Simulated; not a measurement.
# Relaxation around Te on the O site in MgO

Te on the O site in MgO, a crystal with space group Fm3̄m: charge state −1, in a supercell of 54 atoms whose total spin moment was set to 1 μB. The atoms were relaxed with r²SCAN.

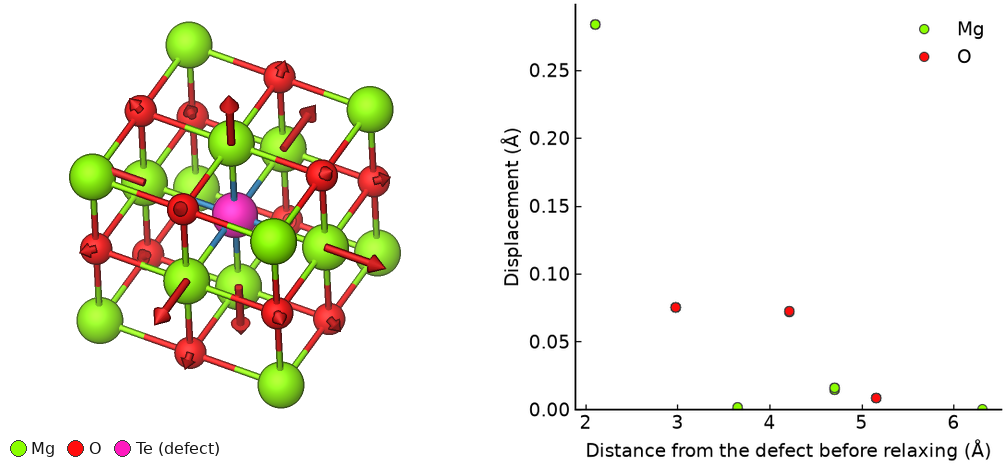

Left: the surroundings of the defect before relaxing, with arrows 5 times as long as the displacements. Right: how far each other atom moves.

The nearest neighbours of the Te atom are six Mg. Their distance from it grows from 2.10 to 2.39 Å on average. The largest displacement of another atom is 0.28 Å; beyond 4.5 Å, half the shortest distance between a defect and its periodic image, no atom moves by more than 0.02 Å.

Cost of the run (relaxation of atoms, r2SCAN, spin-polarised, Mg27TeO26, 54 atoms, charge -1, k-mesh 1×1×1, cutoff 500 eV): 2.8 min of wall time on 4 threads of Arm Neoverse V1, shared host.
